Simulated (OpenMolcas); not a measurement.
## Co⁴⁺: multiconfigurational calculation

- system: Co⁴⁺, among 5 point charges of −2.5 e at 2.09 Å, trigonal bipyramid (D3h), axial distortion 1.07, whose field is part of the energies.
- method: state-averaged SS-CASPT2, IPEA shift 0.25, imaginary shift 0.1 hartree, closed shells 3s 3p correlated, active space 5 electrons in the shell 3d, basis ANO-RCC-VDZP, DKH2 scalar Hamiltonian, spin-orbit coupling by RASSI with atomic mean-field integrals (OpenMolcas)

Results in brief:

```
                                 quantity                                                                 value
                                  outcome                                                             converged
      energy of the lowest spin-free term                                                   −1400.61320 hartree
    energy of the lowest spin-orbit level                                                   −1400.61346 hartree
                CASPT2 correlation energy                                                       −0.2483 hartree
largest spread among components of a term                                                             20.0 cm⁻¹
                  lowest reference weight                                                                 0.959
                                 hardware  1 thread of Arm Neoverse V2, 24 GiB of memory available, shared host
                                wall time                                                                 7.3 s
```

Notes:

Caveats: point charges lack covalency, field too small at true ligand charges; small active space favours high spin, ground spin may be wrong.

Input file:
```
&GATEWAY
Coord
1

Co 0.0 0.0 0.0
Basis=ANO-RCC-VDZP
Group=NoSym
NoMove
AngMom=0.0 0.0 0.0
AMFI
XField
5 Angstrom 0
2.090000 0.000000 0.000000 -2.500000
-1.045000 1.809993 0.000000 -2.500000
-1.045000 -1.809993 0.000000 -2.500000
0.000000 0.000000 2.236300 -2.500000
0.000000 0.000000 -2.236300 -2.500000
&SEWARD
&RASSCF
FileOrb=start.orb
Symmetry=1
Spin=6
nActEl=5 0 0
Inactive=9
Ras2=5
CIRoot=1 1 1
SDav=1
CIMx=300
Iter=120 100
PrWF=0.3
OrbListing=Nothing
MaxOrb=0
>>> COPY $Project.JobIph JOB001
&RASSCF
FileOrb=start.orb
Symmetry=1
Spin=4
nActEl=5 0 0
Inactive=9
Ras2=5
CIRoot=24 24 1
SDav=24
CIMx=300
Iter=120 100
PrWF=0.3
OrbListing=Nothing
MaxOrb=0
>>> COPY $Project.JobIph JOB002
&RASSCF
FileOrb=start.orb
Symmetry=1
Spin=2
nActEl=5 0 0
Inactive=9
Ras2=5
CIRoot=75 75 1
SDav=75
CIMx=300
Iter=120 100
PrWF=0.3
OrbListing=Nothing
MaxOrb=0
>>> COPY $Project.JobIph JOB003
&RASSI
NrOfJobIphs=3 1 24 75
1
1 2 3 4 5 6 7 8 9 10 11 12 13 14 15 16 17 18 19 20 21 22 23 24
1 2 3 4 5 6 7 8 9 10 11 12 13 14 15 16 17 18 19 20 21 22 23 24 25 26 27
28 29 30 31 32 33 34 35 36 37 38 39 40 41 42 43 44 45 46 47 48 49 50 51
52 53 54 55 56 57 58 59 60 61 62 63 64 65 66 67 68 69 70 71 72 73 74 75
IphNames
JOB001
JOB002
JOB003
EJob
SpinOrbit
DIPRint=1.0
SOCoupling=1000.0
Subsets=2
Property=9
'ANGMOM' 1 'ANGMOM' 2 'ANGMOM' 3 'MLTPL  1' 1 'MLTPL  1' 2 'MLTPL  1' 3
'AMFI' 1 'AMFI' 2 'AMFI' 3
SOProperty=3
'ANGMOM' 1 'ANGMOM' 2 'ANGMOM' 3
>>> COPY JOB001 $Project.JobIph
&CASPT2
Multistate=1 1
Frozen=5
IPEA=0.25
Imaginary=0.1
MaxIter=60
WThr=0.0 0.3 0.05
PrWF=0.5
NoMix
>>> COPY JOB002 $Project.JobIph
&CASPT2
Multistate=24 1 2 3 4 5 6 7 8 9 10 11 12 13 14 15 16 17 18 19 20 21 22
23 24
NoMult
Frozen=5
IPEA=0.25
Imaginary=0.1
MaxIter=60
WThr=0.0 0.3 0.05
PrWF=0.5
NoMix
>>> COPY JOB003 $Project.JobIph
&CASPT2
Multistate=75 1 2 3 4 5 6 7 8 9 10 11 12 13 14 15 16 17 18 19 20 21 22
23 24 25 26 27 28 29 30 31 32 33 34 35 36 37 38 39 40 41 42 43 44 45 46
47 48 49 50 51 52 53 54 55 56 57 58 59 60 61 62 63 64 65 66 67 68 69 70
71 72 73 74 75
NoMult
Frozen=5
IPEA=0.25
Imaginary=0.1
MaxIter=60
WThr=0.0 0.3 0.05
PrWF=0.5
NoMix
```

The file start.orb holds starting orbitals from an earlier step. A driver script formed the levels outside the program, from RASSI's spin-orbit matrix and the CASPT2 energies (for multi-state variants, the effective Hamiltonian), averaged over the components of each term or state. The log and the time are those of the CASPT2 step.

Run as:
```bash
OMP_NUM_THREADS=1 MOLCAS_MEM=1689 MOLCAS_PROJECT=a pymolcas a.inp > a.log  # once for each step of the input, in one work folder
```

The program's output (extracts):
```
--- CASPT2 ---
Orbital specifications:
      -----------------------

      Symmetry species                           1
                                                 a
      Frozen orbitals                            5
      Inactive orbitals                          4
      Active orbitals                            5
      Secondary orbitals                        20
      Deleted orbitals                           0
      Number of basis functions                 34
Type of calculation                        SS-CASPT2
      Fock operator                              state-specific
      IPEA shift                                 0.25
      Real shift                                 0.00
      Imaginary shift                            0.10
      The input orbitals will be transformed to quasi-canonical
Reference energy:       -1400.3648735374
      E2 (Non-variational):      -0.2482825437
      Shift correction:          -0.0000459031
      E2 (Variational):          -0.2483284468
      Total energy:           -1400.6132019842
      Residual norm:              0.0000008692
      Reference weight:           0.96896
      Contributions to the CASPT2 correlation energy
      Active & Virtual Only:         -0.0451421395
      One Inactive Excited:          -0.1311508514
      Two Inactive Excited:          -0.0719895529
::    CASPT2 Root  1     Total energy:  -1400.61320198
--- CASPT2 ---
Orbital specifications:
      -----------------------

      Symmetry species                           1
                                                 a
      Frozen orbitals                            5
      Inactive orbitals                          4
      Active orbitals                            5
      Secondary orbitals                        20
      Deleted orbitals                           0
      Number of basis functions                 34
Type of calculation                        SS-CASPT2
      Fock operator                              state-specific
      IPEA shift                                 0.25
      Real shift                                 0.00
      Imaginary shift                            0.10
      The input orbitals will be transformed to quasi-canonical
Reference energy:       -1400.1733984145
      E2 (Non-variational):      -0.2583926888
      Shift correction:          -0.0000523560
      E2 (Variational):          -0.2584450447
      Total energy:           -1400.4318434592
      Residual norm:              0.0000003843
      Reference weight:           0.96696
      Contributions to the CASPT2 correlation energy
      Active & Virtual Only:         -0.0478693764
      One Inactive Excited:          -0.1392016836
      Two Inactive Excited:          -0.0713216287
Reference energy:       -1400.1733984144
      E2 (Non-variational):      -0.2583926596
      Shift correction:          -0.0000523559
      E2 (Variational):          -0.2584450155
      Total energy:           -1400.4318434299
      Residual norm:              0.0000003843
      Reference weight:           0.96696
      Contributions to the CASPT2 correlation energy
      Active & Virtual Only:         -0.0478693141
      One Inactive Excited:          -0.1392017193
      Two Inactive Excited:          -0.0713216261
::    CASPT2 Root  1     Total energy:  -1400.43184346
::    CASPT2 Root  2     Total energy:  -1400.43184343
::    CASPT2 Root  3     Total energy:  -1400.43102676
::    CASPT2 Root  4     Total energy:  -1400.43101988
::    CASPT2 Root  5     Total energy:  -1400.43089670
::    CASPT2 Root  6     Total energy:  -1400.43092399
::    CASPT2 Root  7     Total energy:  -1400.43127275
::    CASPT2 Root  8     Total energy:  -1400.43122055
::    CASPT2 Root  9     Total energy:  -1400.43013720
::    CASPT2 Root 10     Total energy:  -1400.41421263
::    CASPT2 Root 11     Total energy:  -1400.41119932
::    CASPT2 Root 12     Total energy:  -1400.41119936
::    CASPT2 Root 13     Total energy:  -1400.39501507
::    CASPT2 Root 14     Total energy:  -1400.39501519
::    CASPT2 Root 15     Total energy:  -1400.39493850
::    CASPT2 Root 16     Total energy:  -1400.39498201
::    CASPT2 Root 17     Total energy:  -1400.39411629
::    CASPT2 Root 18     Total energy:  -1400.31626982
::    CASPT2 Root 19     Total energy:  -1400.31607054
::    CASPT2 Root 20     Total energy:  -1400.31607142
::    CASPT2 Root 21     Total energy:  -1400.31519834
::    CASPT2 Root 22     Total energy:  -1400.31519825
::    CASPT2 Root 23     Total energy:  -1400.31456010
::    CASPT2 Root 24     Total energy:  -1400.31446914
--- CASPT2 ---
Orbital specifications:
      -----------------------

      Symmetry species                           1
                                                 a
      Frozen orbitals                            5
      Inactive orbitals                          4
      Active orbitals                            5
      Secondary orbitals                        20
      Deleted orbitals                           0
      Number of basis functions                 34
Type of calculation                        SS-CASPT2
      Fock operator                              state-specific
      IPEA shift                                 0.25
      Real shift                                 0.00
      Imaginary shift                            0.10
      The input orbitals will be transformed to quasi-canonical
Reference energy:       -1400.0914064471
      E2 (Non-variational):      -0.2566092479
      Shift correction:          -0.0000506595
      E2 (Variational):          -0.2566599074
      Total energy:           -1400.3480663545
      Residual norm:              0.0000001718
      Reference weight:           0.96743
      Contributions to the CASPT2 correlation energy
      Active & Virtual Only:         -0.0449334565
      One Inactive Excited:          -0.1482962115
      Two Inactive Excited:          -0.0633795799
Reference energy:       -1400.0914064471
      E2 (Non-variational):      -0.2566092636
      Shift correction:          -0.0000506595
      E2 (Variational):          -0.2566599231
      Total energy:           -1400.3480663702
      Residual norm:              0.0000001718
      Reference weight:           0.96743
      Contributions to the CASPT2 correlation energy
      Active & Virtual Only:         -0.0449334713
      One Inactive Excited:          -0.1482962124
      Two Inactive Excited:          -0.0633795799
::    CASPT2 Root  1     Total energy:  -1400.34806635
::    CASPT2 Root  2     Total energy:  -1400.34806637
::    CASPT2 Root  3     Total energy:  -1400.34744452
::    CASPT2 Root  4     Total energy:  -1400.34751664
::    CASPT2 Root  5     Total energy:  -1400.34739340
::    CASPT2 Root  6     Total energy:  -1400.34737069
::    CASPT2 Root  7     Total energy:  -1400.34697148
::    CASPT2 Root  8     Total energy:  -1400.34696664
::    CASPT2 Root  9     Total energy:  -1400.34649346
::    CASPT2 Root 10     Total energy:  -1400.34842146
::    CASPT2 Root 11     Total energy:  -1400.34660214
::    CASPT2 Root 12     Total energy:  -1400.34657117
::    CASPT2 Root 13     Total energy:  -1400.34660994
::    CASPT2 Root 14     Total energy:  -1400.33156513
::    CASPT2 Root 15     Total energy:  -1400.33156506
::    CASPT2 Root 16     Total energy:  -1400.33114283
::    CASPT2 Root 17     Total energy:  -1400.33107745
::    CASPT2 Root 18     Total energy:  -1400.33129354
::    CASPT2 Root 19     Total energy:  -1400.32290773
::    CASPT2 Root 20     Total energy:  -1400.32289563
::    CASPT2 Root 21     Total energy:  -1400.32379475
::    CASPT2 Root 22     Total energy:  -1400.32174453
::    CASPT2 Root 23     Total energy:  -1400.32168482
::    CASPT2 Root 24     Total energy:  -1400.31905812
::    CASPT2 Root 25     Total energy:  -1400.31905811
::    CASPT2 Root 26     Total energy:  -1400.29671651
::    CASPT2 Root 27     Total energy:  -1400.29674664
::    CASPT2 Root 28     Total energy:  -1400.29569451
::    CASPT2 Root 29     Total energy:  -1400.29569062
::    CASPT2 Root 30     Total energy:  -1400.29576732
```

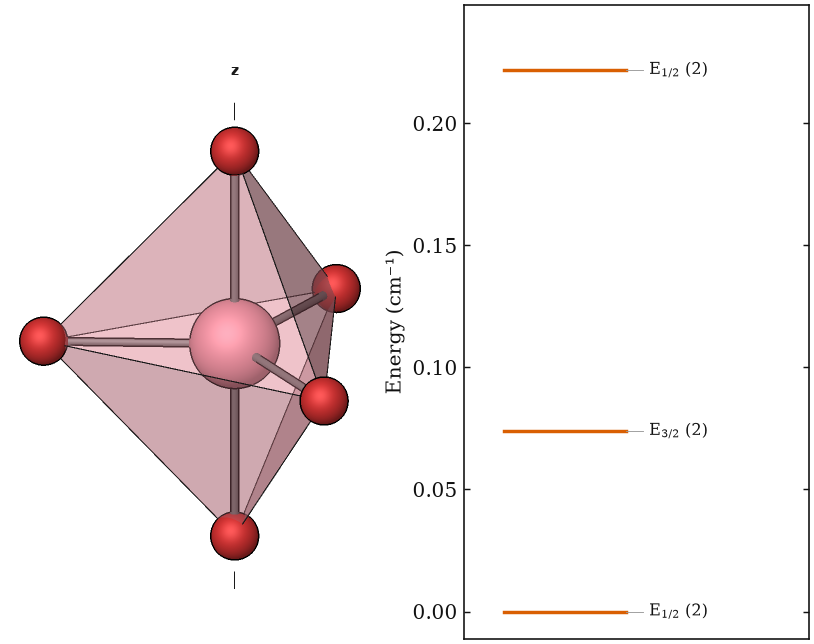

*Co⁴⁺ (3d⁵) among 5 point charges of −2.5 e at 2.09 Å, arranged as: trigonal bipyramid (D3h), axial distortion 1.07, with its levels. Labels give the representation in O, Td, D4 or D3 as the site allows (double group for half-integer spin) where it could be assigned and, in brackets, the degeneracy; spin-free states, where drawn, share the zero of the spin-orbit levels.*

The ground level is E₁/₂, a Kramers doublet, 100 % from states of spin multiplicity 6. Its principal g values are 2.00, 6.01 and 6.01, easy-plane. The next level lies at 0.074 cm⁻¹ (E₃/₂).
